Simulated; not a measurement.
# Run report: C3H4, molecular dynamics (part 1 of 2)

- system: C3H4, SMILES C1=CC1
- method: RKS revPBE-d3bjatm/6-31G*

The geometry comes from this level: PBE0-D4/def2-TZVP. Figures and captions count atoms from 1; the log counts them from 0 in places.

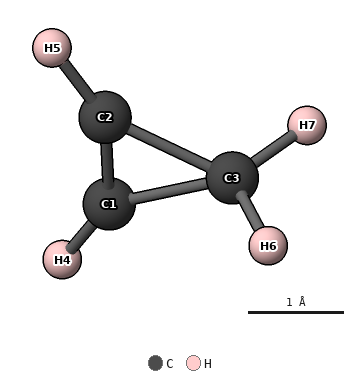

The input geometry (ball-and-stick view, seen at a tilt; atoms are numbered from 1 in the order of the input). Bond lengths as drawn: C–C 1.29 to 1.50 Å and C–H 1.08 to 1.09 Å.

### The input
```yaml
crystal:
  periodic: [false, false, false]
  atoms:
    - {symbol: C, position_ang: [-0.743404, -0.258001, -0.383048]}
    - {symbol: C, position_ang: [0.223607, 0.549093, -0.647398]}
    - {symbol: C, position_ang: [0.350067, -0.206998, 0.639851]}
    - {symbol: H, position_ang: [-1.686474, -0.700493, -0.654018]}
    - {symbol: H, position_ang: [0.678838, 1.273567, -1.300467]}
    - {symbol: H, position_ang: [0.179644, 0.307208, 1.586304]}
    - {symbol: H, position_ang: [1.059020, -1.032376, 0.713074]}
basis:
  gaussian: {orbitals: "6-31G*"}
hamiltonian: {xc: {name: revPBE}, dispersion: d3bjatm}
md: {timestep: 0.5 fs, n_steps: 50, ensemble: nvt_nose_hoover, temperature: 1000, initial_velocities: maxwell_boltzmann, seed: 927}
```

Command:
```bash
dft run in.yaml --threads 2 --pin off --events-out ev --progress --plain --max-ram 4352MiB
```

### Output
```
Functional definition: revPBE
  name "revPBE"
  cite "Zhang & Yang, Phys. Rev. Lett. 80, 890 (1998) doi:10.1103/PhysRevLett.80.890"
  cite "Perdew, Burke & Ernzerhof, Phys. Rev. Lett. 77, 3865 (1996) doi:10.1103/PhysRevLett.77.3865"
  parameter kappa = 1.245
  parameter beta = 0.06672455060314922
  exchange = pbe_x(kappa = kappa, mu = beta*pi^2/3)
  correlation = pbe_c(beta = beta)
669 factors; their error is unknown
mean field evaluation 1: about -3167.0776 eV, gradient 4.6e1 eV
mean field evaluation 2: about -3162.5412 eV, gradient 6.3e1 eV
mean field evaluation 4: about -3172.5529 eV, gradient 2.9e0 eV
mean field evaluation 8: about -3172.5135 eV, gradient 8.0e-2 eV
mean field -3172.51346509 eV, -116.5877194353 hartree, gradient 1.1e-5 eV, S^2 0.000000; 0 other end points of the search recorded, 0 dependent functions left out
the calculation of the forces begins
reference -3172.51348772 eV, -116.5877202667 hartree; 11, 11 occupied and 42, 42 virtual orbitals, 669 factors
md step     0: t =     0.00 fs  T =  1000.0 K  F+E_penalty+E_count = -3172.77171776 eV  E_kin = 0.646300 eV  conserved = -3172.12541777 eV  (24 SCF iters)
these checks for a lower state are left out or cut short: starts, cluster_reference, orbital_swaps, neighbouring_geometries, increment
669 factors; their error is unknown
mean field evaluation 16: about -3172.5367 eV, gradient 1.5e0 eV
mean field -3172.48715797 eV, -116.5867526665 hartree, gradient 2.1e-5 eV, S^2 0.000000; 0 other end points of the search recorded, 0 dependent functions left out
the calculation of the forces begins
reference -3172.48718056 eV, -116.5867534964 hartree; 11, 11 occupied and 42, 42 virtual orbitals, 669 factors
md step     1: t =     0.50 fs  T =   960.6 K  F+E_penalty+E_count = -3172.74589343 eV  E_kin = 0.620809 eV  conserved = -3172.12508424 eV  (27 SCF iters, 3 dispersion substeps)
[... from here on the SCF iterations and repeated set-up lines of each step are left out, up to the last step ...]
md step     2: t =     1.00 fs  T =   866.0 K  F+E_penalty+E_count = -3172.68361088 eV  E_kin = 0.559683 eV  conserved = -3172.12392960 eV  (27 SCF iters, 3 dispersion substeps)
md step     3: t =     1.50 fs  T =   744.0 K  F+E_penalty+E_count = -3172.60330753 eV  E_kin = 0.480864 eV  conserved = -3172.12244981 eV  (28 SCF iters, 3 dispersion substeps)
md step     4: t =     2.00 fs  T =   629.3 K  F+E_penalty+E_count = -3172.52802951 eV  E_kin = 0.406708 eV  conserved = -3172.12133729 eV  (29 SCF iters, 3 dispersion substeps)
md step     5: t =     2.50 fs  T =   547.7 K  F+E_penalty+E_count = -3172.47504251 eV  E_kin = 0.354007 eV  conserved = -3172.12106726 eV  (29 SCF iters, 3 dispersion substeps)
md step     6: t =     3.00 fs  T =   506.3 K  F+E_penalty+E_count = -3172.44874236 eV  E_kin = 0.327197 eV  conserved = -3172.12159763 eV  (29 SCF iters, 3 dispersion substeps)
md step     7: t =     3.50 fs  T =   493.3 K  F+E_penalty+E_count = -3172.44117221 eV  E_kin = 0.318794 eV  conserved = -3172.12245961 eV  (29 SCF iters, 3 dispersion substeps)
md step     8: t =     4.00 fs  T =   488.7 K  F+E_penalty+E_count = -3172.43889241 eV  E_kin = 0.315870 eV  conserved = -3172.12313903 eV  (30 SCF iters, 3 dispersion substeps)
md step     9: t =     4.50 fs  T =   475.8 K  F+E_penalty+E_count = -3172.43076339 eV  E_kin = 0.307537 eV  conserved = -3172.12338619 eV  (30 SCF iters, 3 dispersion substeps)
md step    10: t =     5.00 fs  T =   447.1 K  F+E_penalty+E_count = -3172.41202762 eV  E_kin = 0.288982 eV  conserved = -3172.12325468 eV  (28 SCF iters, 3 dispersion substeps)
md step    11: t =     5.50 fs  T =   404.1 K  F+E_penalty+E_count = -3172.38388720 eV  E_kin = 0.261198 eV  conserved = -3172.12295114 eV  (29 SCF iters, 3 dispersion substeps)
md step    12: t =     6.00 fs  T =   353.2 K  F+E_penalty+E_count = -3172.35063783 eV  E_kin = 0.228292 eV  conserved = -3172.12266232 eV  (29 SCF iters, 3 dispersion substeps)
md step    13: t =     6.50 fs  T =   301.5 K  F+E_penalty+E_count = -3172.31693433 eV  E_kin = 0.194856 eV  conserved = -3172.12244828 eV  (29 SCF iters, 3 dispersion substeps)
md step    14: t =     7.00 fs  T =   255.3 K  F+E_penalty+E_count = -3172.28682724 eV  E_kin = 0.165021 eV  conserved = -3172.12222778 eV  (29 SCF iters, 3 dispersion substeps)
md step    15: t =     7.50 fs  T =   221.9 K  F+E_penalty+E_count = -3172.26479133 eV  E_kin = 0.143397 eV  conserved = -3172.12186610 eV  (29 SCF iters, 3 dispersion substeps)
md step    16: t =     8.00 fs  T =   211.3 K  F+E_penalty+E_count = -3172.25738279 eV  E_kin = 0.136549 eV  conserved = -3172.12135760 eV  (44 SCF iters, 3 dispersion substeps)
md step    17: t =     8.50 fs  T =   235.9 K  F+E_penalty+E_count = -3172.27287768 eV  E_kin = 0.152476 eV  conserved = -3172.12098344 eV  (29 SCF iters, 3 dispersion substeps)
md step    18: t =     9.00 fs  T =   303.7 K  F+E_penalty+E_count = -3172.31685508 eV  E_kin = 0.196304 eV  conserved = -3172.12121038 eV  (30 SCF iters, 3 dispersion substeps)
md step    19: t =     9.50 fs  T =   408.5 K  F+E_penalty+E_count = -3172.38549871 eV  E_kin = 0.264001 eV  conserved = -3172.12226760 eV  (30 SCF iters, 3 dispersion substeps)
md step    20: t =    10.00 fs  T =   525.7 K  F+E_penalty+E_count = -3172.46265550 eV  E_kin = 0.339783 eV  conserved = -3172.12379627 eV  (29 SCF iters, 3 dispersion substeps)
md step    21: t =    10.50 fs  T =   621.2 K  F+E_penalty+E_count = -3172.52535481 eV  E_kin = 0.401451 eV  conserved = -3172.12502465 eV  (30 SCF iters, 3 dispersion substeps)
md step    22: t =    11.00 fs  T =   667.2 K  F+E_penalty+E_count = -3172.55520292 eV  E_kin = 0.431239 eV  conserved = -3172.12531438 eV  (30 SCF iters, 3 dispersion substeps)
md step    23: t =    11.50 fs  T =   657.4 K  F+E_penalty+E_count = -3172.54786514 eV  E_kin = 0.424905 eV  conserved = -3172.12455424 eV  (30 SCF iters, 3 dispersion substeps)
md step    24: t =    12.00 fs  T =   608.8 K  F+E_penalty+E_count = -3172.51478155 eV  E_kin = 0.393439 eV  conserved = -3172.12317667 eV  (30 SCF iters, 3 dispersion substeps)
md step    25: t =    12.50 fs  T =   552.1 K  F+E_penalty+E_count = -3172.47668330 eV  E_kin = 0.356845 eV  conserved = -3172.12190008 eV  (29 SCF iters, 3 dispersion substeps)
md step    26: t =    13.00 fs  T =   516.4 K  F+E_penalty+E_count = -3172.45279547 eV  E_kin = 0.333745 eV  conserved = -3172.12132938 eV  (29 SCF iters, 3 dispersion substeps)
md step    27: t =    13.50 fs  T =   514.7 K  F+E_penalty+E_count = -3172.45174805 eV  E_kin = 0.332632 eV  conserved = -3172.12161220 eV  (30 SCF iters, 3 dispersion substeps)
md step    28: t =    14.00 fs  T =   540.9 K  F+E_penalty+E_count = -3172.46926329 eV  E_kin = 0.349594 eV  conserved = -3172.12239712 eV  (30 SCF iters, 3 dispersion substeps)
md step    29: t =    14.50 fs  T =   577.3 K  F+E_penalty+E_count = -3172.49323533 eV  E_kin = 0.373080 eV  conserved = -3172.12313616 eV  (30 SCF iters, 3 dispersion substeps)
md step    30: t =    15.00 fs  T =   606.0 K  F+E_penalty+E_count = -3172.51187631 eV  E_kin = 0.391678 eV  conserved = -3172.12345581 eV  (30 SCF iters, 3 dispersion substeps)
md step    31: t =    15.50 fs  T =   618.5 K  F+E_penalty+E_count = -3172.51950858 eV  E_kin = 0.399752 eV  conserved = -3172.12330831 eV  (30 SCF iters, 3 dispersion substeps)
md step    32: t =    16.00 fs  T =   616.7 K  F+E_penalty+E_count = -3172.51758332 eV  E_kin = 0.398553 eV  conserved = -3172.12288637 eV  (28 SCF iters, 3 dispersion substeps)
md step    33: t =    16.50 fs  T =   609.1 K  F+E_penalty+E_count = -3172.51197000 eV  E_kin = 0.393676 eV  conserved = -3172.12246038 eV  (28 SCF iters, 3 dispersion substeps)
md step    34: t =    17.00 fs  T =   605.2 K  F+E_penalty+E_count = -3172.50890888 eV  E_kin = 0.391138 eV  conserved = -3172.12225250 eV  (29 SCF iters, 3 dispersion substeps)
md step    35: t =    17.50 fs  T =   609.7 K  F+E_penalty+E_count = -3172.51158912 eV  E_kin = 0.394021 eV  conserved = -3172.12237367 eV  (29 SCF iters, 3 dispersion substeps)
md step    36: t =    18.00 fs  T =   620.1 K  F+E_penalty+E_count = -3172.51844020 eV  E_kin = 0.400791 eV  conserved = -3172.12278998 eV  (29 SCF iters, 3 dispersion substeps)
md step    37: t =    18.50 fs  T =   628.0 K  F+E_penalty+E_count = -3172.52369462 eV  E_kin = 0.405876 eV  conserved = -3172.12330748 eV  (29 SCF iters, 3 dispersion substeps)
md step    38: t =    19.00 fs  T =   623.0 K  F+E_penalty+E_count = -3172.52038865 eV  E_kin = 0.402625 eV  conserved = -3172.12360965 eV  (29 SCF iters, 3 dispersion substeps)
md step    39: t =    19.50 fs  T =   600.1 K  F+E_penalty+E_count = -3172.50505996 eV  E_kin = 0.387847 eV  conserved = -3172.12341560 eV  (30 SCF iters, 3 dispersion substeps)
md step    40: t =    20.00 fs  T =   565.5 K  F+E_penalty+E_count = -3172.48166015 eV  E_kin = 0.365469 eV  conserved = -3172.12274190 eV  (30 SCF iters, 3 dispersion substeps)
md step    41: t =    20.50 fs  T =   535.0 K  F+E_penalty+E_count = -3172.46093363 eV  E_kin = 0.345778 eV  conserved = -3172.12204208 eV  (30 SCF iters, 3 dispersion substeps)
md step    42: t =    21.00 fs  T =   524.4 K  F+E_penalty+E_count = -3172.45360910 eV  E_kin = 0.338910 eV  conserved = -3172.12191800 eV  (30 SCF iters, 3 dispersion substeps)
md step    43: t =    21.50 fs  T =   536.5 K  F+E_penalty+E_count = -3172.46176181 eV  E_kin = 0.346771 eV  conserved = -3172.12255095 eV  (30 SCF iters, 3 dispersion substeps)
md step    44: t =    22.00 fs  T =   558.0 K  F+E_penalty+E_count = -3172.47622617 eV  E_kin = 0.360630 eV  conserved = -3172.12351635 eV  (29 SCF iters, 3 dispersion substeps)
md step    45: t =    22.50 fs  T =   567.4 K  F+E_penalty+E_count = -3172.48260449 eV  E_kin = 0.366697 eV  conserved = -3172.12420706 eV  (29 SCF iters, 3 dispersion substeps)
md step    46: t =    23.00 fs  T =   548.6 K  F+E_penalty+E_count = -3172.47016171 eV  E_kin = 0.354554 eV  conserved = -3172.12429182 eV  (45 SCF iters, 3 dispersion substeps)
md step    47: t =    23.50 fs  T =   498.7 K  F+E_penalty+E_count = -3172.43703857 eV  E_kin = 0.322297 eV  conserved = -3172.12379352 eV  (29 SCF iters, 3 dispersion substeps)
md step    48: t =    24.00 fs  T =   428.0 K  F+E_penalty+E_count = -3172.39019524 eV  E_kin = 0.276615 eV  conserved = -3172.12296667 eV  (29 SCF iters, 3 dispersion substeps)
md step    49: t =    24.50 fs  T =   354.6 K  F+E_penalty+E_count = -3172.34165561 eV  E_kin = 0.229161 eV  conserved = -3172.12217030 eV  (30 SCF iters, 3 dispersion substeps)
these checks for a lower state are left out or cut short: starts, cluster_reference, orbital_swaps, neighbouring_geometries, increment
669 factors; their error is unknown
mean field -3172.04495017 eV, -116.5705018294 hartree, gradient 1.3e-5 eV, S^2 0.000000; 0 other end points of the search recorded, 0 dependent functions left out
the calculation of the forces begins
reference -3172.04497304 eV, -116.5705026698 hartree; 11, 11 occupied and 42, 42 virtual orbitals, 669 factors
669 factors; their error is unknown
mean field evaluation 416: about -3172.0450 eV, gradient 4.9e-3 eV
mean field -3172.04495017 eV, -116.5705018294 hartree, gradient 1.7e-5 eV, S^2 0.000000; 1 other end points of the search recorded, 0 dependent functions left out
the calculation of the forces begins
reference -3172.04497304 eV, -116.5705026698 hartree; 11, 11 occupied and 42, 42 virtual orbitals, 669 factors
md step    50: t =    25.00 fs  T =   296.0 K  F+E_penalty+E_count = -3172.30310113 eV  E_kin = 0.191322 eV  conserved = -3172.12170240 eV  (45 SCF iters, 3 dispersion substeps)
```

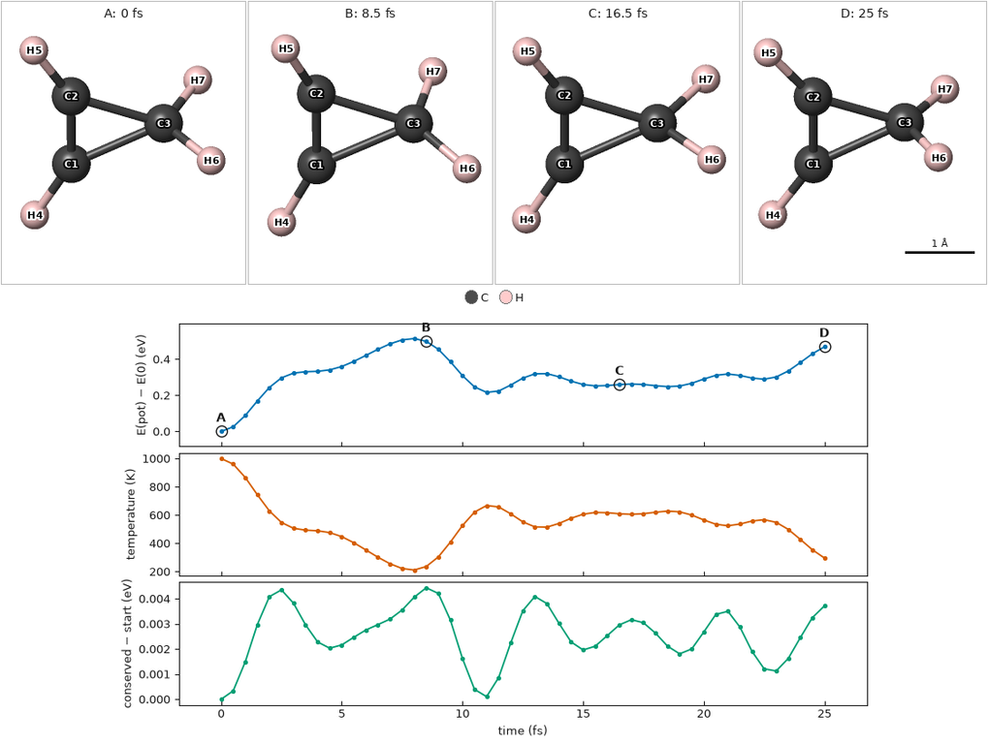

Frames of the molecular dynamics (ball-and-stick, seen at a tilt) above the curves, on which the letters mark them. The trajectory kept here has 51 frames over 25 fs. The temperature starts at 1000 K, ranges from 211 to 1000 K and averages 548 K over the second half. The potential energy ends 0.469 eV above its first value. The conserved quantity stays within 0.0044 eV. After an unweighted best fit of the last frame on the first, the root-mean-square displacement is 0.12 Å, and H7 has moved furthest (0.21 Å).

```
Total energy: -3172.30312400 eV, -116.5799895428 hartree
Atom 0 at    -0.742306    -0.274254    -0.370579 Å, force    -0.053546     0.877345    -0.881646 eV/Å
Atom 1 at     0.227916     0.576208    -0.633702 Å, force    -0.404394    -0.864943    -1.561086 eV/Å
Atom 2 at     0.362408    -0.215648     0.630968 Å, force     0.821306    -2.532951    -0.621691 eV/Å
Atom 3 at    -1.698080    -0.666234    -0.687858 Å, force    -0.253911    -0.208991     0.134868 eV/Å
Atom 4 at     0.606379     1.263217    -1.389229 Å, force     0.322408     0.018071     0.195874 eV/Å
Atom 5 at     0.154440     0.448054     1.397724 Å, force     0.007946     0.587224     2.999164 eV/Å
Atom 6 at     0.956802    -1.223489     0.818326 Å, force    -0.439810     2.124244    -0.265483 eV/Å
Dipole moment:    -0.076629     0.028011    -0.084076 e Å
```

### Trajectory as extended XYZ (Å, eV, eV/Å), 28 of the 51 frames kept, from step=0 to step=50
```
7
Properties=species:S:1:pos:R:3:forces:R:3 step=0 time_fs=0.0 energy=-3172.77172 temperature=1000.0
C    -0.7434   -0.2580   -0.3830   -1.0524  -0.7123   0.0326
C     0.2236    0.5491   -0.6474    0.8177   0.8479  -0.4774
C     0.3501   -0.2070    0.6399    0.1590  -0.0915   0.3006
H    -1.6865   -0.7005   -0.6540   -0.3788  -0.1863  -0.0955
H     0.6788    1.2736   -1.3005    0.1947   0.2925  -0.2526
H     0.1796    0.3072    1.5863   -0.0370   0.1791   0.4120
H     1.0590   -1.0324    0.7131    0.2968  -0.3296   0.0804
7
Properties=species:S:1:pos:R:3:forces:R:3 step=2 time_fs=1.0 energy=-3172.68361 temperature=866.0
C    -0.7481   -0.2582   -0.3861    0.2391  -0.0936   0.3880
C     0.2264    0.5452   -0.6538    0.2095   0.3335   0.3108
C     0.3486   -0.2010    0.6527    0.9649  -1.5816  -1.6547
H    -1.6732   -0.6898   -0.6395   -1.2358  -0.6013  -0.3635
H     0.6804    1.2747   -1.2748    0.4376   0.7115  -0.6685
H     0.1651    0.2835    1.5729   -0.0936   0.6975   1.4918
H     1.0996   -1.0438    0.6466   -0.5218   0.5341   0.4961
7
Properties=species:S:1:pos:R:3:forces:R:3 step=4 time_fs=2.0 energy=-3172.52803 temperature=629.3
C    -0.7527   -0.2585   -0.3889    1.0899   0.3174   0.5981
C     0.2294    0.5416   -0.6601   -0.2331   0.0790   0.8288
C     0.3479   -0.1962    0.6643    1.5208  -2.5328  -3.1808
H    -1.6716   -0.6848   -0.6284   -1.6582  -0.8058  -0.4969
H     0.6861    1.2825   -1.2555    0.5131   0.8682  -0.8353
H     0.1496    0.2663    1.5735   -0.1053   0.9662   2.1119
H     1.1354   -1.0503    0.5850   -1.1271   1.1077   0.9742
7
Properties=species:S:1:pos:R:3:forces:R:3 step=6 time_fs=3.0 energy=-3172.44874 temperature=506.3
C    -0.7565   -0.2585   -0.3912    1.1204   0.3287   0.6041
C     0.2322    0.5381   -0.6656   -0.3738   0.2568   0.9665
C     0.3483   -0.1934    0.6733    1.6331  -2.6694  -3.6179
H    -1.6853   -0.6872   -0.6220   -1.3410  -0.6598  -0.4353
H     0.6966    1.2984   -1.2439    0.3502   0.6413  -0.6928
H     0.1333    0.2581    1.5937    0.0503   0.7705   1.7726
H     1.1605   -1.0463    0.5326   -1.4391   1.3319   1.4027
```
